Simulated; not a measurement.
# Bi: a phonon dispersion with imaginary modes

Bi, cubic, space group Im3̄m (No. 229); a = 3.912 Å. Frequencies computed with PBEsol by linear response on a 4 × 4 × 4 mesh of wavevectors, at the computed lattice constants.

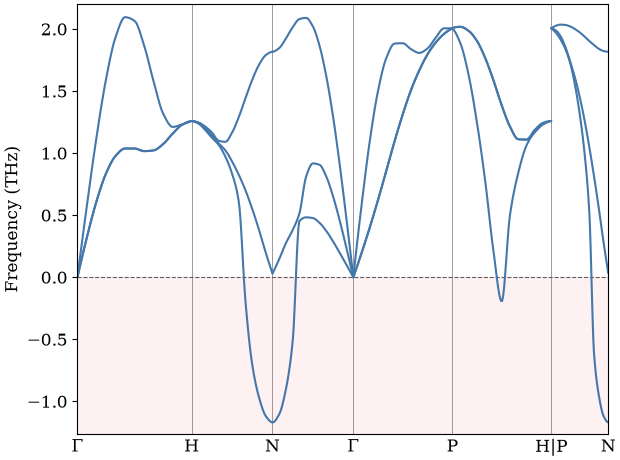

Imaginary frequencies are drawn below zero, as usual. One branch dips below zero; the softest mode has 1.17i THz, at N. In the harmonic approximation the energy therefore falls when the atoms are displaced along that mode, so this structure of Bi isn't a minimum of the energy with PBEsol. Interpolated over the whole Brillouin zone, roughly 6 % of the modes are imaginary. Vibrations at finite temperature, which this calculation leaves out, can still hold such a structure together.

Bi normally takes another structure (R3̄m).

The underlying crystal structure is not the ambient form of Bi, or its cell was measured under non-ambient conditions.

Cost of the run (DFPT phonons, PBEsol, Bi, 1 atom, k-mesh 16×16×16, cutoff 420 eV, q-mesh 4×4×4): 3.8 min of wall time on 2 threads of Intel Xeon Platinum 8488C (Sapphire Rapids), shared host.
